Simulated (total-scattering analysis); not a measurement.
# Partial pair functions of amorphous Fe₂₇Ni₃₃Cr₄₀

The sample is amorphous Fe₂₇Ni₃₃Cr₄₀ at 300 K, 400 atoms in a periodic box. The method: classical molecular dynamics, 2NN MEAM potential (Wang, Kwon, Kim and Lee, npj Comput. Mater. 9, 60 (2023)). The density is 7.57 g/cm³. All curves are averages over 8.0 ps. How it was made: 400 atoms placed at random at 6.98 g/cm³, melted at 2940 K for 8 ps, cooled at 200 K/ps. So fast a quench leaves no time for crystals.

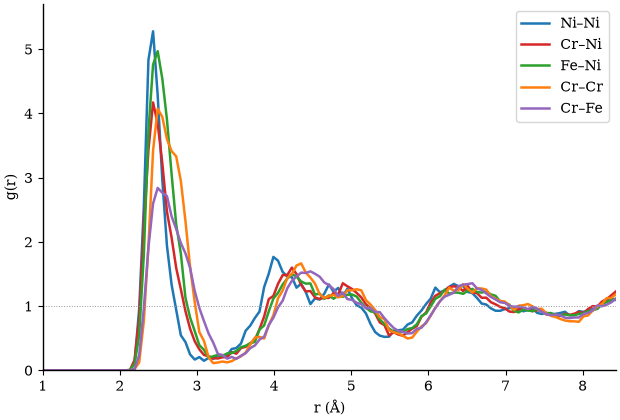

The Ni–Ni curve has its first peak at 2.41 Å and its first minimum at 3.06 Å. Counting up to there gives 3.40 Ni atoms around each Ni. g(r) doesn't fall to zero there (it stays at 0.18), so the count depends somewhat on where the shell is taken to end. At larger r the curves settle towards 1, since the order is only local. Fe–Fe is not drawn, to keep the plot readable.

| pair a–b | first peak (Å) | end of the first shell (Å) | g there | b around a | a around b |
| --- | --- | --- | --- | --- | --- |
| Ni–Ni | 2.41 | 3.06 | 0.18 | 3.40 | 3.40 |
| Cr–Ni | 2.44 | 3.28 | 0.20 | 3.85 | 4.66 |
| Fe–Ni | 2.47 | 3.24 | 0.23 | 4.77 | 3.90 |
| Cr–Cr | 2.51 | 3.32 | 0.13 | 5.94 | 5.94 |
| Cr–Fe | 2.51 | 3.46 | 0.20 | 3.54 | 5.24 |
| Fe–Fe | 2.53 | 3.62 | 0.32 | 3.85 | 3.85 |

Measured cost: 3.2 min on 1 thread of Arm Neoverse V1, shared host (LAMMPS, dynamics of 31164 steps in all, Cr40Fe27Ni33, 400 atoms).
